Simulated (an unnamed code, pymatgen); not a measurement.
# Lattice constants of SrMoO₄: measured and computed

SrMoO₄ in the tetragonal space group I4₁/a; a = 5.403 Å and c = 12.041 Å, as measured (doi:10.1107/S0021889813020335). The cell and the atoms were relaxed at zero pressure with four functionals in the unnamed code.

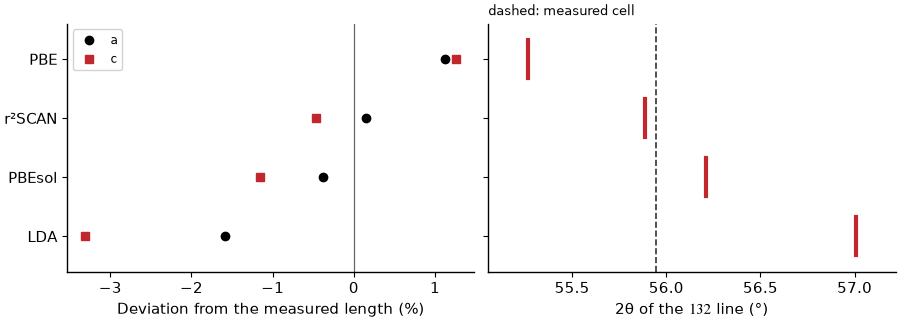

r²SCAN comes closest to the measured volume (−0.2 %); LDA gives the smallest cell (−6.3 %) and PBE the largest (+3.5 %). LDA, PBEsol and PBE follow in their usual order: LDA binds most strongly, PBE least. In a powder pattern that matters: with Cu Kα radiation (1.5418 Å) the (132) line stands at 55.95° for the measured cell and between 55.26° and 57.01° for the computed ones. The computed cells leave out thermal expansion and zero-point motion, which usually make a real cell slightly larger; it was measured at 298 K.

| functional | a (Å) | c (Å) | volume (%) |
| --- | --- | --- | --- |
| measured | 5.403 | 12.041 |  |
| LDA | 5.317 | 11.643 | −6.3 |
| PBEsol | 5.382 | 11.902 | −1.9 |
| r²SCAN | 5.410 | 11.985 | −0.2 |
| PBE | 5.463 | 12.193 | +3.5 |

What the underlying runs cost (SrMoO4), all on 4 threads of Arm Neoverse V1, shared host:

| program | run | level | atoms | k-mesh | cutoff | wall time |
| --- | --- | --- | --- | --- | --- | --- |
| pymatgen | X-ray powder pattern | – | – | – | – | 1.9 s |
| unnamed code | cell relaxation | PBEsol | 12 | 7×7×7 | 420 eV | 90 s |
| unnamed code | cell relaxation | LDA | 12 | 7×7×7 | 420 eV | 79 s |
| unnamed code | cell relaxation | r2SCAN | 12 | 7×7×7 | 500 eV | 2 min |
| unnamed code | cell relaxation | PBE | 12 | 7×7×7 | 420 eV | 90 s |
